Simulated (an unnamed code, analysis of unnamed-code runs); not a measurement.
# AlH3 (R-3c):Al_H (+1), core-level shifts

Aim: core-level binding energies of the atoms next to Al_H in AlH3 (R-3c), against far atoms. Model: a cell of 64 host atoms with 1 H taken out and 1 Al put in, relaxed beforehand.

Method: plane-wave PAW DFT, r2SCAN; single point of a charged defect supercell with a full core hole on one atom; PAW set soft_1, in the unnamed code.

## 1. Set-up

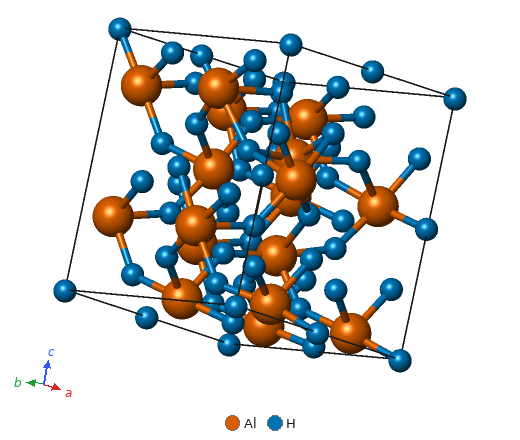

Start, viewed from a free direction; aluminium orange, hydrogen blue. Bonds to atoms that aren't drawn are left out. Some periodic images of atoms are drawn too.

The cell holds 64 atoms: 17 Al and 47 H. Cell: a = 9.361 Å, b = 9.361 Å, c = 9.361 Å, α = 56.5°, β = 56.5°, γ = 56.5°. It derives from AlH3 (space group R-3c). Nearest the centre at fractional (0.375, 0.561, 0.689): Al28 at 1.55 Å, Al25 at 1.62 Å, Al58 at 1.75 Å, H29 at 2.34 Å, H23 at 2.37 Å, H13 at 2.37 Å, H27 at 2.39 Å, H43 at 2.42 Å. The cell carries charge +1.

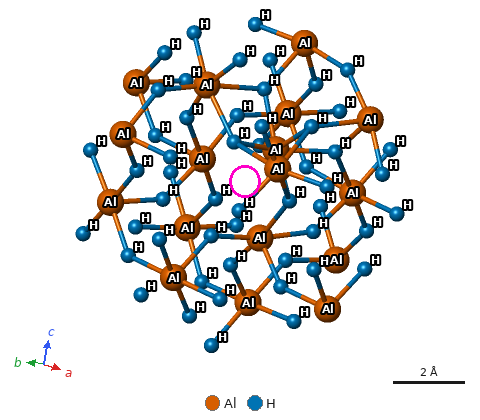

The atoms within 5 Å of the centre. A ring marks the centre wherever it is empty. Bonds to atoms that aren't drawn are left out.

The cell's shortest repeat is 8.9 Å.

## 2. A core hole on one atom

The cell is charged (+1), so each hole is a run of its own, at one more unit of charge.

File core.qp1_M1.Al_a/input.yaml:

```yaml
crystal:
  lattice:
    - [4.43078852, 2.55811698, 7.83939977]
    - [-4.43078852, 2.55811698, 7.83939977]
    - [0.0, -5.11623385, 7.8393998]
  atoms:
    - { symbol: Al, position: [0.25467917686, 0.24665156085, 0.26039584662] }
    - { symbol: Al, position: [0.00107783202, -0.00454216555, -0.00185481968] }
    - { symbol: H, position: [0.19608016724, 0.38006594046, 0.04917415171] }
    - { symbol: H, position: [0.37695542254, 0.06418065325, 0.18483972047] }
    - { symbol: H, position: [0.4419767292, 0.31032356581, 0.12421587077] }
    - { symbol: H, position: [0.12327114473, 0.44809518265, 0.30024698175] }
    - { symbol: H, position: [0.30762568191, 0.11959870853, 0.45091883811] }
    - { symbol: H, position: [0.06379715923, 0.19383632965, 0.36807616893] }
    - { symbol: Al, position: [0.24257849754, 0.23712245595, 0.73323866569] }
    - { symbol: Al, position: [0.00241769087, 0.00172897279, 0.49818125133] }
    - { symbol: H, position: [0.19832401245, 0.38030161161, 0.54097622086] }
    - { symbol: H, position: [0.37769642533, 0.04049086882, 0.69830760674] }
    - { symbol: H, position: [0.43207317307, 0.31170808329, 0.6343011664] }
    - { symbol: H, position: [0.13363089895, 0.43748651319, 0.81138952213] }
    - { symbol: H, position: [0.31177007209, 0.1506695941, 0.92969522835] }
    - { symbol: H, position: [0.04921418423, 0.19738886315, 0.87287739759] }
    - { symbol: Al, position: [0.24707944949, 0.75324900554, 0.24932104135] }
    - { symbol: Al, position: [-0.03112194972, 0.51784500603, 0.01070626534] }
    - { symbol: H, position: [0.19379911185, 0.8815656387, 0.05391860431] }
    - { symbol: H, position: [0.37340647926, 0.55961957318, 0.19554800844] }
    - { symbol: H, position: [0.44537633662, 0.80160568817, 0.12630289516] }
    - { symbol: H, position: [0.12719817618, 0.94551880985, 0.30501146241] }
    - { symbol: H, position: [0.30597757806, 0.63074075472, 0.44348488005] }
    - { symbol: H, position: [0.05494673245, 0.69869818793, 0.37277223466] }
    - { symbol: Al, position: [0.25830269811, 0.73981283729, 0.7482060286] }
    - { symbol: Al, position: [-0.00270551931, 0.51093545573, 0.49179834484] }
    - { symbol: H, position: [0.19417718654, 0.86990913516, 0.558672137] }
    - { symbol: Al, position: [0.34415969519, 0.37725541131, 0.8263580064] }
    - { symbol: H, position: [0.45109306855, 0.79864464337, 0.61764275768] }
    - { symbol: H, position: [0.12932413455, 0.9355636969, 0.80758455469] }
    - { symbol: H, position: [0.30604071678, 0.6263239545, 0.94693490251] }
    - { symbol: H, position: [0.05553519266, 0.68753595872, 0.8819630943] }
    - { symbol: Al, position: [0.74840078811, 0.24888488654, 0.25105975903] }
    - { symbol: Al, position: [0.50451614536, -0.01452932784, 0.00813738843] }
    - { symbol: H, position: [0.69160047665, 0.37663846943, 0.05847161938] }
    - { symbol: H, position: [0.87712068847, 0.06232371064, 0.1843695195] }
    - { symbol: H, position: [0.94135731121, 0.31431105583, 0.12284271508] }
    - { symbol: H, position: [0.62345789585, 0.44584468827, 0.3065173383] }
    - { symbol: H, position: [0.80995284052, 0.13053825104, 0.43871327968] }
    - { symbol: H, position: [0.5548108657, 0.19172911407, 0.37960830933] }
    - { symbol: Al, position: [0.76341708919, 0.25957518045, 0.73849375141] }
    - { symbol: Al, position: [0.50599995592, -0.00599220432, 0.4962664706] }
    - { symbol: H, position: [0.69067779566, 0.38255795241, 0.55522996118] }
    - { symbol: H, position: [0.87544737006, 0.06713854667, 0.68589928135] }
    - { symbol: H, position: [0.95287070825, 0.31278906985, 0.616641365] }
    - { symbol: H, position: [0.62422109128, 0.44422596172, 0.80784973248] }
    - { symbol: H, position: [0.80759091789, 0.12452000771, 0.93757894279] }
    - { symbol: H, position: [0.5484709469, 0.20693728312, 0.86957908865] }
    - { symbol: Al, position: [0.75068481826, 0.7585727599, 0.24782442261] }
    - { symbol: Al, position: [0.49972614877, 0.50507866049, 0.00135972887] }
    - { symbol: H, position: [0.69964898733, 0.88053502448, 0.05058260774] }
    - { symbol: H, position: [0.86318170263, 0.55975312061, 0.20472379142] }
    - { symbol: H, position: [0.9474079019, 0.80276266678, 0.12401697239] }
    - { symbol: H, position: [0.62808463514, 0.95264249032, 0.29705352545] }
    - { symbol: H, position: [0.80167505841, 0.63050852001, 0.44302327352] }
    - { symbol: H, position: [0.54992205756, 0.71646664992, 0.36700258224] }
    - { symbol: Al_a, position: [0.74758499229, 0.75589670535, 0.74443143426] }
    - { symbol: Al, position: [0.50578234651, 0.52320865091, 0.48122008387] }
    - { symbol: H, position: [0.69493782148, 0.87843867796, 0.55226852756] }
    - { symbol: H, position: [0.87999669065, 0.56109114053, 0.68856383503] }
    - { symbol: H, position: [0.93811550687, 0.8125885697, 0.62981488089] }
    - { symbol: H, position: [0.61911216729, 0.95171096891, 0.80625471335] }
    - { symbol: H, position: [0.78922881141, 0.63522651543, 0.94598129631] }
    - { symbol: H, position: [0.55640166983, 0.698413962, 0.86852616662] }
total_charge: 2
basis:
  ecutwfc: 500
  xc_grid: 2
hamiltonian:
  xc: r2scan
  pseudopotentials: { kind: paw, core_hole: { Al_a: "2p" }, paw: { folder: soft_1 } }
kpoints:
  mp_grid: { grid: [1, 1, 1] }
magnetization:
  spin_polarized: true
  initial_magnetization: 1
  spin_locking: { lock_magnetization: hard }
scf:
  occupations: { method: fermi_dirac, width: 0.01 }
  max_iter: 80
output: {}
```

On the command line:

```
$ dft run input.yaml --threads 4 --pin off --max-ram 7536MiB --backend cpu --events-out ev --progress --plain --runs-dir out
```

Numbers of over 12 decimals in the logs are rounded to 6 here.

Log:

```text
[... repeated set-up lines and file paths are left out, and long positions are rounded to six places ...]
Warning: This run holds its total moment fixed (magnetization.spin_locking.lock_magnetization: hard) and mixes its density by anderson or broyden (scf.mixing.algorithm, typed or taken by auto). [...]
Engine: dft, aarch64-unknown-linux-gnu
Pseudopotentials: kind: paw
Pseudopotential: Al, paw, valence charge 3, recommended cutoff 500 eV (meta_gga), soft_1/Al.paw
Pseudopotential: H, paw, valence charge 1, recommended cutoff 500 eV (meta_gga), soft_1/H.paw
Pseudopotential: Al_a, paw, valence charge 4, recommended cutoff 500 eV (meta_gga), soft_1/Al.paw, 2p core hole on 1 atom (core spin parallel to the valence's): core energy change +89.623614 eV an atom, in the total energy; [...]
Several datasets of one element share the cell: Al, Al_a
Functional definition: r2SCAN
  parameter k0 = 0.174
  parameter k1 = 0.065
  parameter a1 = 4.9479
  exchange = r2scan_x(k0 = k0, k1 = k1, a1 = a1)
  correlation = r2scan_c
Crystal: 64 atoms, lattice volume = 533.133 Å³
Basis set: ecut = 500 eV, 13517 PW (Γ), exchange–correlation on 144×144×144 points (8 copies of the dense FFT grid, shifted against one another)
Bands: 113, of which v1, the nominal top of the filled ones, is band 49 counted from 1 (48 counted from 0)
Symmetry: 1 space group operations
Space group: P1 (ITA 1), of the structure as read, at distance tolerance 8.1e-5 Å
Magnetic group: BNS 1.1 (UNI 1), of the structure as read, at distance tolerance 8.1e-5 Å
k-points: 1
Non-local potential: Al, projectors of the file, l = 0: 2, l = 1: 2, l = 2: 1
Non-local potential: H, projectors of the file, l = 0: 2, l = 1: 1
Non-local potential: Al_a, projectors of the file, l = 0: 2, l = 1: 2, l = 2: 1
PAW form: soft (Blöchl's): semilocal exchange-correlation on the pseudo side does not see the compensation charge
PAW frozen core: Al, regenerated for the run's functional (the file was generated under x = pbe(κ = 0.804, μ = 0.219515), c = pbe(β = 0.066725))
PAW frozen core: Al_a, regenerated for the run's functional (the file was generated under x = pbe(κ = 0.804, μ = 0.219515), c = pbe(β = 0.066725))
PAW one-centre angular grid: Al, 302 points (default); XC on 160 Gauss nodes
PAW one-centre angular grid: H, 302 points (default); XC on 160 Gauss nodes
PAW one-centre angular grid: Al_a, 302 points (default); XC on its mesh's 2487 points in the sphere
Initial density: superposition of atomic densities (chi_scale 0.1, normalization cell, long waves kept (reshape's long-wave potential 0.04 eV rms))
Starting moments: Σ|m| = 1 μB on 64 of 64 sites
Initial wavefunctions: pseudopotential atomic-orbital guess
Functional: x = r2scan, c = r2scan; τ floored in thin density (d = 2e-4 eV/Å³)
SCF iter   1: F=—  HF=-9874.194000 eV  |F-HF|=—  |Δ(HF+E_count)|=         —  Δρ=4.60e-2 (↑4.42e-2 ↓4.60e-2)  dr2=3.32e1  dr2_τ=7.26e-2  dr2_m=1.26e-2  M=1.000 μB ∫|m|=1.010 μB  β_m=1.20  ethr=3.10e-3  ⟨swp⟩=6.0  Hψ=1124  notcnv=0  defer=56
preconditioner: auto → Resta (q_TF=auto, 2.054 Å⁻¹)  ε∞=2.6  [insulator: Δε(μ)=1.179 eV  Ē_g=12.385 eV  σ=0.010 eV  W_gap=1.00  n_scr=70 (ndim 8)  ℏωp=15.8 eV  f_vac=0.000  D(μ)=0.00/eV (n_scr^D=0)  ε∞_Penn≈2.6]
spin=Collinear: Resta preconditioning applied to the charge; magnetization (m = ρ↑ − ρ↓) channel mixes plain (no charge-response kernel on spin).
SCF iter   2: F=—  HF=-9871.638350 eV  |F-HF|=—  |Δ(HF+E_count)|=    2.56e0  Δρ=3.23e-2 (↑3.19e-2 ↓3.23e-2)  dr2=1.71e1  dr2_τ=8.10e-2  dr2_m=5.69e-4  M=1.000 μB ∫|m|=1.158 μB  β_m=1.20  ethr=3.10e-3  ⟨swp⟩=2.5  Hψ=321  notcnv=0  defer=116  κ⁻¹=1.0e0(r=1)
SCF iter   3: F=—  HF=-9869.735080 eV  |F-HF|=—  |Δ(HF+E_count)|=    1.90e0  Δρ=4.18e-3 (↑3.73e-3 ↓4.18e-3)  dr2=2.24e-1  dr2_τ=3.75e-3  dr2_m=1.14e-3  M=1.000 μB ∫|m|=1.353 μB  β_m=1.20  ethr=3.10e-3  ⟨swp⟩=2.0  Hψ=220  notcnv=0  defer=116  κ⁻¹=3.3e-3(r=2)
SCF iter   4: F=—  HF=-9869.802287 eV  |F-HF|=—  |Δ(HF+E_count)|=   6.72e-2  Δρ=2.67e-3 (↑2.67e-3 ↓2.62e-3)  dr2=9.30e-2  dr2_τ=1.81e-3  dr2_m=4.06e-5  M=1.000 μB ∫|m|=1.268 μB  β_m=1.20  ethr=2.30e-4  ⟨swp⟩=2.0  Hψ=273  notcnv=0  defer=116  κ⁻¹=1.4e-3(r=3)
SCF iter   5: F=—  HF=-9869.855040 eV  |F-HF|=—  |Δ(HF+E_count)|=   5.28e-2  Δρ=8.43e-4 (↑8.43e-4 ↓8.00e-4)  dr2=9.03e-3  dr2_τ=1.61e-4  dr2_m=7.06e-5  M=1.000 μB ∫|m|=1.245 μB  β_m=1.20  ethr=9.59e-5  ⟨swp⟩=2.0  Hψ=188  notcnv=0  defer=116  κ⁻¹=7.4e-5(r=4)
SCF iter   6: F=—  HF=-9869.857746 eV  |F-HF|=—  |Δ(HF+E_count)|=   2.71e-3  Δρ=3.92e-4 (↑3.83e-4 ↓3.92e-4)  dr2=2.00e-3  dr2_τ=4.08e-5  dr2_m=2.55e-5  M=1.000 μB ∫|m|=1.270 μB  β_m=1.20  ethr=9.31e-6  ⟨swp⟩=2.5  Hψ=204  notcnv=0  defer=116  κ⁻¹=5.0e-5(r=5)
SCF iter   7: F=—  HF=-9869.859318 eV  |F-HF|=—  |Δ(HF+E_count)|=   1.57e-3  Δρ=8.62e-5 (↑8.62e-5 ↓7.49e-5)  dr2=1.09e-4  dr2_τ=9.25e-7  dr2_m=5.75e-6  M=1.000 μB ∫|m|=1.266 μB  β_m=1.20  ethr=2.06e-6  ⟨swp⟩=2.0  Hψ=204  notcnv=0  defer=116  κ⁻¹=6.3e-6(r=6)
SCF iter   8: F=—  HF=-9869.859394 eV  |F-HF|=—  |Δ(HF+E_count)|=   7.53e-5  Δρ=5.58e-5 (↑5.24e-5 ↓5.58e-5)  dr2=4.71e-5  dr2_τ=5.13e-7  dr2_m=2.14e-7  M=1.000 μB ∫|m|=1.260 μB  β_m=1.20  ethr=1.13e-7  ⟨swp⟩=2.0  Hψ=207  notcnv=0  defer=116  κ⁻¹=7.7e-7(r=7)
SCF iter   9: F=—  HF=-9869.859520 eV  |F-HF|=—  |Δ(HF+E_count)|=   1.26e-4  Δρ=2.05e-5 (↑1.65e-5 ↓2.05e-5)  dr2=4.62e-6  dr2_τ=4.26e-8  dr2_m=3.64e-7  M=1.000 μB ∫|m|=1.259 μB  β_m=1.20  ethr=4.86e-8  ⟨swp⟩=2.5  Hψ=251  notcnv=0  defer=116  κ⁻¹=1.4e-7(r=8)
SCF iter  10: F=—  HF=-9869.859524 eV  |F-HF|=—  |Δ(HF+E_count)|=   3.83e-6  Δρ=7.42e-6 (↑7.42e-6 ↓7.00e-6)  dr2=9.07e-7  dr2_τ=9.02e-9  dr2_m=9.96e-9  M=1.000 μB ∫|m|=1.260 μB  β_m=1.20  ethr=4.76e-9  ⟨swp⟩=2.0  Hψ=207  notcnv=0  defer=116  κ⁻¹=3.1e-8(r=8)
SCF iter  11: F=—  HF=-9869.859524 eV  |F-HF|=—  |Δ(HF+E_count)|=   3.94e-7  Δρ=2.80e-6 (↑2.80e-6 ↓2.79e-6)  dr2=1.31e-7  dr2_τ=1.43e-9  dr2_m=2.72e-9  M=1.000 μB ∫|m|=1.260 μB  β_m=1.20  ethr=9.36e-10  ⟨swp⟩=2.0  Hψ=206  notcnv=0  defer=116  κ⁻¹=1.4e-6(r=8)
SCF iter  12: F=—  HF=-9869.859524 eV  |F-HF|=—  |Δ(HF+E_count)|=   8.87e-8  Δρ=9.79e-7 (↑9.79e-7 ↓9.49e-7)  dr2=1.27e-8  dr2_τ=1.61e-10  dr2_m=8.16e-10  M=1.000 μB ∫|m|=1.260 μB  β_m=1.20  ethr=1.03e-10  ⟨swp⟩=2.0  Hψ=331  notcnv=0  κ⁻¹=1.6e-7(r=8)
SCF iter  13: F=-9869.859524 eV  HF=-9869.859524 eV  |F-HF|=3.68e-9  |Δ(HF+E_count)|=   1.43e-8  Δρ=5.52e-7 (↑5.28e-7 ↓5.52e-7)  dr2=4.42e-9  dr2_τ=5.69e-11  dr2_m=8.67e-11  M=1.000 μB ∫|m|=1.260 μB  ethr=1.31e-11  ⟨swp⟩=2.5  Hψ=332  notcnv=0
SCF 1 converged in 13 iterations: F = -9869.859524 eV  dr2 = 4.42e-9
  greatest PAW one-centre occupation: 0.651 electrons in one spin orbital (limit 2), on the Al atom at site 56 (counted from 0), in its partial waves of l = 0
this state was not tested for a lower state beside it, because the mixer in use, unlike msr1, does not test its closes by its own steps (another_mixer; see scf.mixing.algorithm and scf.lower_state_search)
SCF converged after 13 iterations
Magnetization: 1.0000 μB (49.0000 up, 48.0000 down)
Absolute magnetization: 1.2608 μB (∫|ρ↑−ρ↓|, with the PAW one-centre terms)
Spin contamination: 0.0046 ħ² per cell (⟨S²⟩ above its minimum at these occupations)
Per-site moments (μB) at R_I (Å): [(0.001366, 0.693276), (0.00875738, 0.701898), (-0.000280905, 0.726453), [... 61 left out ...]
Free energy (F): -9869.859524 eV
Harris-Foulkes:  -9869.859524 eV  (|F-HF|=3.68e-9)
Internal energy: -9869.859524 eV  (E = F + TS)
E sigma→0 (E₀):  -9869.859524 eV
Fermi energy:    3.728751 (↑ 4.262283, ↓ 3.172089) eV
--- Per-component energies (eV) ---
  E_band       = -198.089309
  E_kinetic    = 1067.750121
  E_local      = -654.323180  (includes V_loc(G=0)·N_el)
  E_nonlocal   = 181.438951
  E_hartree    = 194.243694
  E_xc         = -1025.612192
  E_vxc        = -1132.892678  (∫ρ·V_xc dr)
  E_paw        = -8073.377426  (= ΣΔE_a)
  E_vpaw       = -95.033376  (= ΣTr[D̂ρ^β])
  E_aug_tail   = -0.004118  (compensation charges beyond the density's cutoff)
  E_vtau       = 46.487361  (kinetic-family band-sum trace: ∫τ·v_τ [+ j·A + Jᵃ·Aᵃ] dr)
  E_ewald      = -1648.637259
  E_core_change = 88.661884  (= ΣΔE_core)
  E_smearing   = -0.000000  (= −TS)
  E_closure    = 0.000000  (closes the sum)
  E_deformation_potential = 21.394742  (in the stress; not in F)
  Σ components = -9869.859524   (vs F -9869.859524, Δ=0.00e0)
```

Run time: 15 s. Hardware: 4 threads of Arm Neoverse V1, shared host; peak memory 1.1 GiB; 58 s of CPU time.

## 3. The other atoms

The same input with the label on another atom. Differences of total energies between atoms of one element are shifts of the binding energy; the hole's own image term cancels, but its interaction with the images of the charged defect depends on where it sits, and is left in.

| atom | shell | distance (Å) | shift from the farthest atom (eV) | time |
| --- | --- | --- | --- | --- |
| Al28 | 2p | 1.55 | +0.21 | 16 s |
| Al25 | 2p | 1.62 | -0.33 | 16 s |
| Al58 | 2p | 1.75 | -0.22 | 16 s |
| Al41 | 2p | 3.24 | -0.05 | 16 s |
| Al18 | 2p | 3.38 | +0.04 | 16 s |
| Al57 | 2p | 4.89 | +0.00 | 15 s |

## 4. Outcome

* shift of Al 2p on Al25, 1.6 Å from the centre: -0.33 eV
* shift of Al 2p on Al58, 1.7 Å from the centre: -0.22 eV
* shift of Al 2p on Al28, 1.5 Å from the centre: +0.21 eV
* shift of Al 2p on Al41, 3.2 Å from the centre: -0.05 eV

In words: The largest shift is -0.33 eV, on Al25: the images of the charged defect can move it by tenths of an eV, so its size isn't settled. Total-energy differences hold the final-state screening. The far atom is only some ångströms off, so it stands for the bulk roughly; holes see their images. Limits: sampling at the zone centre alone can move energies of charged and open-shell states by tenths of an eV or more in cells of this size; the images are only 8.9 Å apart; r2SCAN makes the gap too small and tends to spread out bound carriers.

[Logs are printed without paths, hosts, clocks, repeated set-up lines and the standing remarks that a program may print on its own settings, such as how far it seeks lower states.]

[Hosts, paths, dates, database ids (printed as entryN), source tags and the programs' standing remarks are cut or masked in the printed files.]

[For some hosts the program warned that the k-mesh of the response run may be too coarse for force constants and the static dielectric constant; such warnings are not shown here.]
